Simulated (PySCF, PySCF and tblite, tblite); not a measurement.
# C7H7N: conformers and averaged spectra, part 2 of 3

PySCF and tblite. Atoms count from 0. Earlier steps stand in the parts before.

## Step 8: Single-point energy, conformer 2: CAM-B3LYP/def2-TZVP in chloroform

The job: settings as JSON, then the geometry in Å.

```
{"job": {"xc": "CAM-B3LYP", "basis": "def2-TZVP", "solvent": "chloroform", "kind": "sp"}, "charge": 0, "multiplicity": 1}
C      2.792959     0.087680    -0.127094
C      1.749203    -0.741538    -0.016805
C      0.337210    -0.371714     0.163360
C     -0.104484     0.959734     0.240396
C     -1.458345     1.213097     0.411289
C     -2.340107     0.136870     0.500894
C     -1.809595    -1.149080     0.413507
N     -0.516209    -1.401005     0.250221
H      3.804795    -0.302120    -0.259013
H      2.689152     1.176176    -0.090500
H      1.901408    -1.824673    -0.057912
H      0.606871     1.784117     0.166640
H     -1.824224     2.240996     0.474138
H     -3.413002     0.288023     0.635443
H     -2.469383    -2.022431     0.479296
```

Standard output:

```text
coarse grid: 13008 points
cycle   1  E = -325.5998224892  dE =  1.464e+00  |g| = 3.597e-01  |ddm| = 3.168e+00
cycle   2  E = -325.6151084635  dE = -1.529e-02  |g| = 3.179e-01  |ddm| = 8.052e-01
cycle   3  E = -325.6344766123  dE = -1.937e-02  |g| = 6.658e-02  |ddm| = 3.475e-01
cycle   4  E = -325.6352236868  dE = -7.471e-04  |g| = 3.199e-02  |ddm| = 1.043e-01
cycle   5  E = -325.6354522433  dE = -2.286e-04  |g| = 6.195e-03  |ddm| = 2.932e-02
cycle   6  E = -325.6354615850  dE = -9.342e-06  |g| = 2.405e-03  |ddm| = 1.269e-02
final grid: 127056 points
cycle   7  E = -325.6260444795  dE = -4.187e-05  |g| = 4.242e-03  |ddm| = 8.142e-02
cycle   8  E = -325.6260442067  dE =  2.728e-07  |g| = 4.335e-03  |ddm| = 7.592e-03
cycle   9  E = -325.6260486634  dE = -4.457e-06  |g| = 6.581e-04  |ddm| = 3.054e-03
cycle  10  E = -325.6260487576  dE = -9.418e-08  |g| = 2.417e-04  |ddm| = 9.215e-04
cycle  11  E = -325.6260487705  dE = -1.288e-08  |g| = 7.288e-05  |ddm| = 4.338e-04
cycle  12  E = -325.6260487715  dE = -1.093e-09  |g| = 1.717e-05  |ddm| = 7.238e-05
cycle  13  E = -325.6260487716  dE = -7.765e-11  |g| = 4.491e-06  |ddm| = 3.354e-05
converged SCF energy = -325.6260487716
```

It took 25 s on 1 thread of Arm Neoverse V1, shared host; peak memory 1.3 GiB.

This run: HOMO -8.04 eV, LUMO -0.30 eV; dipole 2.75 D.

## Step 9: Couplings, conformer 1: B3LYP/pcSseg-1+pcJ-1

The job: settings as JSON, then the geometry in Å.

```
{"job": {"xc": "B3LYP", "basis": {"default": "pcSseg-1", "H": "pcJ-1"}, "nuclei": ["H", "F", "P", "Si", "B"], "kind": "j"}, "charge": 0, "multiplicity": 1}
C     -2.797529     0.466266     0.133749
C     -1.860925    -0.411456    -0.239260
C     -0.416523    -0.143697    -0.171137
C      0.502247    -1.122263    -0.579713
C      1.863818    -0.848759    -0.502791
C      2.271113     0.391596    -0.021309
C      1.282092     1.301343     0.360838
N     -0.015760     1.048603     0.290057
H     -3.860953     0.225199     0.069298
H     -2.501921     1.449887     0.510014
H     -2.148290    -1.398260    -0.616755
H      0.142920    -2.084560    -0.951666
H      2.597623    -1.595762    -0.815042
H      3.327475     0.654743     0.059645
H      1.565194     2.288644     0.745493
```

Standard output:

```text
coarse grid: 13008 points
cycle   1  E = -325.5551783190  dE =  1.185e+00  |g| = 4.197e-01  |ddm| = 3.569e+00
cycle   2  E = -325.5421023378  dE =  1.308e-02  |g| = 5.005e-01  |ddm| = 1.026e+00
cycle   3  E = -325.6003251493  dE = -5.822e-02  |g| = 1.135e-01  |ddm| = 5.804e-01
cycle   4  E = -325.6027485590  dE = -2.423e-03  |g| = 4.189e-02  |ddm| = 1.204e-01
cycle   5  E = -325.6031412615  dE = -3.927e-04  |g| = 1.332e-02  |ddm| = 5.698e-02
cycle   6  E = -325.6031875978  dE = -4.634e-05  |g| = 3.961e-03  |ddm| = 1.555e-02
cycle   7  E = -325.6031914870  dE = -3.889e-06  |g| = 7.657e-04  |ddm| = 3.834e-03
final grid: 127056 points
cycle   8  E = -325.6665755824  dE = -3.292e-05  |g| = 5.524e-03  |ddm| = 2.806e-02
cycle   9  E = -325.6665722138  dE =  3.369e-06  |g| = 6.647e-03  |ddm| = 1.234e-02
cycle  10  E = -325.6665830322  dE = -1.082e-05  |g| = 1.653e-03  |ddm| = 7.528e-03
cycle  11  E = -325.6665837009  dE = -6.688e-07  |g| = 2.299e-04  |ddm| = 1.575e-03
cycle  12  E = -325.6665837112  dE = -1.030e-08  |g| = 1.081e-04  |ddm| = 2.765e-04
cycle  13  E = -325.6665837141  dE = -2.887e-09  |g| = 2.775e-05  |ddm| = 1.104e-04
cycle  14  E = -325.6665837143  dE = -1.917e-10  |g| = 9.493e-06  |ddm| = 3.100e-05
converged SCF energy = -325.6665837143

Indirect spin-spin couplings (Hz)
  i      j    bonds     total        FC       PSO       DSO        SD
  8 H    9 H    2      2.789     2.960     3.317    -3.487         -
  8 H   10 H    3     11.364    11.799     0.160    -0.595         -
  8 H   11 H    5      0.330     0.447     0.660    -0.778         -
  8 H   13 H    7      0.235     0.420     0.757    -0.943         -
  8 H   14 H    6     -0.272    -0.114     0.781    -0.940         -
  9 H   10 H    3     17.670    18.569     2.229    -3.128         -
  9 H   11 H    5      0.167     0.360     1.018    -1.211         -
  9 H   12 H    6     -0.306    -0.114     0.812    -1.004         -
  9 H   13 H    7      0.259     0.416     0.648    -0.805         -
 10 H   13 H    6     -0.418    -0.218     0.959    -1.160         -
 10 H   14 H    5      0.252     0.498     1.189    -1.435         -
 11 H   12 H    3      8.572     8.798     0.181    -0.407         -
 11 H   13 H    4      0.614     0.941     1.517    -1.844         -
 11 H   14 H    5      0.739     1.074     1.565    -1.899         -
 12 H   13 H    3      8.316     8.562     0.286    -0.532         -
 12 H   14 H    4      1.496     1.814     1.553    -1.871         -
 13 H   14 H    3      5.252     5.440     0.221    -0.408         -
```

Wall time 24 s (1 thread of Arm Neoverse V1, shared host); peak memory 0.98 GiB.

Key values: HOMO -6.61 eV, LUMO -1.51 eV; dipole 1.86 D.

## Step 10: Couplings, conformer 2: B3LYP/pcSseg-1+pcJ-1

The job: settings as JSON, then the geometry in Å.

```
{"job": {"xc": "B3LYP", "basis": {"default": "pcSseg-1", "H": "pcJ-1"}, "nuclei": ["H", "F", "P", "Si", "B"], "kind": "j"}, "charge": 0, "multiplicity": 1}
C      2.792959     0.087680    -0.127094
C      1.749203    -0.741538    -0.016805
C      0.337210    -0.371714     0.163360
C     -0.104484     0.959734     0.240396
C     -1.458345     1.213097     0.411289
C     -2.340107     0.136870     0.500894
C     -1.809595    -1.149080     0.413507
N     -0.516209    -1.401005     0.250221
H      3.804795    -0.302120    -0.259013
H      2.689152     1.176176    -0.090500
H      1.901408    -1.824673    -0.057912
H      0.606871     1.784117     0.166640
H     -1.824224     2.240996     0.474138
H     -3.413002     0.288023     0.635443
H     -2.469383    -2.022431     0.479296
```

Standard output:

```text
coarse grid: 13008 points
cycle   1  E = -325.5555477767  dE =  1.180e+00  |g| = 4.093e-01  |ddm| = 3.588e+00
cycle   2  E = -325.5480568204  dE =  7.491e-03  |g| = 4.685e-01  |ddm| = 9.982e-01
cycle   3  E = -325.5994773224  dE = -5.142e-02  |g| = 9.471e-02  |ddm| = 5.301e-01
cycle   4  E = -325.6009230918  dE = -1.446e-03  |g| = 4.271e-02  |ddm| = 9.628e-02
cycle   5  E = -325.6013075767  dE = -3.845e-04  |g| = 1.382e-02  |ddm| = 5.798e-02
cycle   6  E = -325.6013575446  dE = -4.997e-05  |g| = 4.414e-03  |ddm| = 1.732e-02
cycle   7  E = -325.6013623396  dE = -4.795e-06  |g| = 9.283e-04  |ddm| = 4.341e-03
final grid: 127056 points
cycle   8  E = -325.6650386675  dE = -3.886e-05  |g| = 5.344e-03  |ddm| = 3.086e-02
cycle   9  E = -325.6650349672  dE =  3.700e-06  |g| = 6.545e-03  |ddm| = 1.213e-02
cycle  10  E = -325.6650456620  dE = -1.069e-05  |g| = 1.687e-03  |ddm| = 7.415e-03
cycle  11  E = -325.6650463779  dE = -7.160e-07  |g| = 2.521e-04  |ddm| = 1.553e-03
cycle  12  E = -325.6650463893  dE = -1.137e-08  |g| = 1.362e-04  |ddm| = 3.489e-04
cycle  13  E = -325.6650463941  dE = -4.822e-09  |g| = 3.152e-05  |ddm| = 1.484e-04
cycle  14  E = -325.6650463943  dE = -2.036e-10  |g| = 1.376e-05  |ddm| = 3.380e-05
converged SCF energy = -325.6650463943

Indirect spin-spin couplings (Hz)
  i      j    bonds     total        FC       PSO       DSO        SD
  8 H    9 H    2      0.379     0.483     3.250    -3.354         -
  8 H   10 H    3     12.801    13.210     0.143    -0.551         -
  8 H   12 H    6     -0.227    -0.069     0.753    -0.911         -
  8 H   13 H    7      0.232     0.406     0.750    -0.923         -
  8 H   14 H    6     -0.266    -0.096     0.738    -0.907         -
  9 H   10 H    3     19.690    20.564     2.235    -3.109         -
  9 H   11 H    5      0.366    -0.138    -2.445     2.950         -
  9 H   13 H    7      0.260     0.410     0.655    -0.804         -
  9 H   14 H    6     -0.337    -0.141     0.829    -1.024         -
 10 H   11 H    4     -0.574    -0.290     1.410    -1.694         -
 10 H   12 H    5      0.543     0.767     1.132    -1.355         -
 10 H   13 H    6     -0.446    -0.238     0.945    -1.154         -
 11 H   12 H    3      8.985     9.204     0.112    -0.332         -
 11 H   13 H    4      0.550     0.869     1.497    -1.816         -
 11 H   14 H    5      0.837     1.169     1.551    -1.882         -
 12 H   13 H    3      8.144     8.381     0.284    -0.521         -
 12 H   14 H    4      1.474     1.794     1.554    -1.873         -
 13 H   14 H    3      5.432     5.630     0.231    -0.428         -
```

It took 23 s on 1 thread of Arm Neoverse V1, shared host; peak memory 0.98 GiB.

In short: HOMO -6.70 eV, LUMO -1.53 eV; dipole 2.07 D.

## Step 11: Averages: properties at wB97X-D/pcSseg-1 in chloroform

The job: settings as JSON, then the geometry in Å.

```
{"job": {"study": "conf", "smiles": "C=Cc1ccccn1", "search": {"seed": 2635, "n_embed": 90, "ff_keep": 14, "window": 3.0, "nmax": 8, "temps": [180, 230, 298.15, 330, 400], "t_ref": 298.15, "order": 0.002, "geom": true}, "level": {"nmr": {"xc": "wB97X-D", "basis": "pcSseg-1", "solvent": "chloroform"}, "sp": {"xc": "CAM-B3LYP", "basis": "def2-TZVP", "solvent": "chloroform"}, "j": {"xc": "B3LYP", "basis": {"default": "pcSseg-1", "H": "pcJ-1"}, "nuclei": ["H", "F", "P", "Si", "B"], "top": 4}}, "kind": "conf"}, "charge": 0, "multiplicity": 1}
C     -2.797529     0.466266     0.133749
C     -1.860925    -0.411456    -0.239260
C     -0.416523    -0.143697    -0.171137
C      0.502247    -1.122263    -0.579713
C      1.863818    -0.848759    -0.502791
C      2.271113     0.391596    -0.021309
C      1.282092     1.301343     0.360838
N     -0.015760     1.048603     0.290057
H     -3.860953     0.225199     0.069298
H     -2.501921     1.449887     0.510014
H     -2.148290    -1.398260    -0.616755
H      0.142920    -2.084560    -0.951666
H      2.597623    -1.595762    -0.815042
H      3.327475     0.654743     0.059645
H      1.565194     2.288644     0.745493
```

Standard output:

```text
conformer  sym    E(xTB)   E(DFT)   G(298.15 K)  weight  dipole/D
    1     Cs      0.000    0.000    0.000   0.6452    2.548
    2     Cs      0.465    0.434    0.354   0.3548    2.747

mean shielding (ppm) by class
class atoms           180 K      230 K   298.15 K      330 K      400 K
  0 C  0             56.211     56.387     56.541     56.592     56.675
  1 C  1             39.335     39.111     38.916     38.851     38.746
  2 C  2             23.834     23.773      23.72     23.703     23.674
  3 C  3             56.355      56.63     56.871      56.95      57.08
  4 C  4             39.263     39.305     39.342     39.354     39.374
  5 C  5              55.32     55.324     55.327     55.328      55.33
  6 C  6             27.746     27.746     27.747     27.747     27.748
  7 N  7            -74.015    -74.841    -75.562    -75.801    -76.191
  8 H  8             25.363      25.36     25.357     25.356     25.355
  9 H  9             24.216     24.255     24.289       24.3     24.318
 10 H  10            24.444     24.436      24.43     24.427     24.424
 11 H  11            23.882     23.844      23.81     23.799     23.781
 12 H  12             23.38     23.378     23.377     23.377     23.376
 13 H  13            24.027     24.028     24.028     24.029     24.029
 14 H  14            22.614     22.617     22.619      22.62     22.622
```

The search (ETKDG and KDG, MMFF94s, GFN2-xTB) embedded 90 structures, kept 2 distinct ones after the force field and 2 after xTB; 2 were carried on (window 3.0 kcal/mol at the search's own energies). Energies: CAM-B3LYP/def2-TZVP in chloroform with D3(BJ).

The conformers at 298 K:

| no. | group | mirror pair | ΔE xTB | ΔE DFT | ΔG | weight (%) | μ (D) | C0–C1–C2–N7 (°) | A, B, C (GHz) |
| --- | --- | --- | --- | --- | --- | --- | --- | --- | --- |
| 1 | Cs | no | 0.00 | 0.00 | 0.00 | 64.5 | 2.55 | 0 | 5.33, 1.63, 1.25 |
| 2 | Cs | no | 0.47 | 0.43 | 0.35 | 35.5 | 2.75 | -180 | 5.32, 1.60, 1.23 |

Energies in kcal/mol. ΔG holds xTB vibrations and rotation, symmetry numbers and mirror pairs.

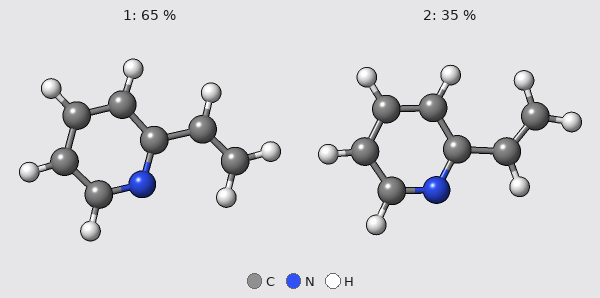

Conformers, most populated first.

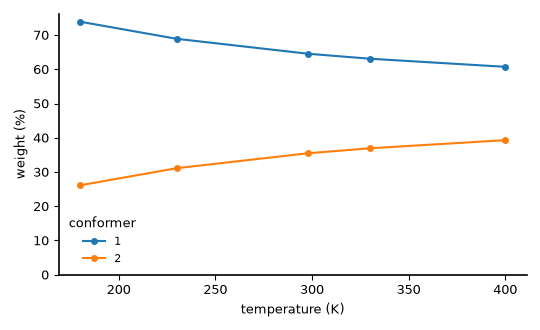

Weights against temperature.

How the weights hang on the way they are made:

| scheme | 1 | 2 | mean μ (D) |
| --- | --- | --- | --- |
| DFT free energy | 65 | 35 | 2.62 |
| DFT energy, symmetry counted | 68 | 32 | 2.61 |
| DFT energy alone | 68 | 32 | 2.61 |
| xTB energy, symmetry counted | 69 | 31 | 2.61 |
| xTB free energy | 66 | 34 | 2.62 |
| lowest conformer only | 100 | 0 | 2.55 |
| equal weights | 50 | 50 | 2.65 |

Shifts against references run at the same level ($^{13}$C TMS 185.3, $^{1}$H TMS 31.36, $^{15}$N NH3 266.2 ppm of shielding), by class of atoms, at 298 K:

```csv
atoms,environment,no. 1,no. 2,average,measured
C2,substituted aromatic carbon next to a ring nitrogen,161.1,162.3,161.6,–
C6,aromatic CH next to a ring nitrogen,157.5,157.5,157.5,–
C1,alkene CH,144.8,149.2,146.4,–
C4,aromatic CH,146.2,145.4,145.9,–
C5,aromatic CH,130.0,129.9,129.9,–
C0,terminal =CH2 carbon,130.0,126.5,128.7,–
C3,aromatic CH,130.4,124.9,128.4,–
H14,hydrogen on an aromatic CH next to a ring nitrogen,8.76,8.70,8.74,–
H12,hydrogen on an aromatic CH,7.97,8.00,7.98,–
H11,hydrogen on an aromatic CH,7.28,8.04,7.55,–
H13,hydrogen on an aromatic CH,7.34,7.32,7.33,–
H9,hydrogen on a terminal =CH2 carbon,7.35,6.58,7.07,6.22
H10,hydrogen on an alkene CH,6.88,7.03,6.93,6.84
H8,hydrogen on a terminal =CH2 carbon,5.98,6.04,6.00,5.45
N7,pyridine-type ring nitrogen,335.9,352.4,341.8,–
```

Measured: solution, not stated per compound (mostly CDCl3 or CCl4); Pretsch, Buehlmann, Badertscher, Structure Determination of Organic Compounds, 4th ed. (2009).

Couplings (Hz, B3LYP/pcSseg-1+pcJ-1; one pair named for each class), from conformers that hold 100 % of the weight:

```csv
pair,bonds,no. 1,no. 2,average
H8–H9,2,2.8,0.4,1.9
H9–H10,3,17.7,19.7,18.4
H8–H10,3,11.4,12.8,11.9
H11–H12,3,8.6,9.0,8.7
H12–H13,3,8.3,8.1,8.2
H13–H14,3,5.2,5.4,5.3
H12–H14,4,1.5,1.5,1.5
H11–H13,4,0.6,0.6,0.6
```

Effective distances for nuclear Overhauser effects, ⟨r⁻⁶⟩^(−1/6) over all pairs of two classes (Å): H8···H9 1.87; H8···H10 2.45; H11···H12 2.50; H13···H14 2.50; H12···H13 2.52; H10···H11 2.58; H9···H11 2.59; H9···H10 3.09.

[end of part 2 of 3]
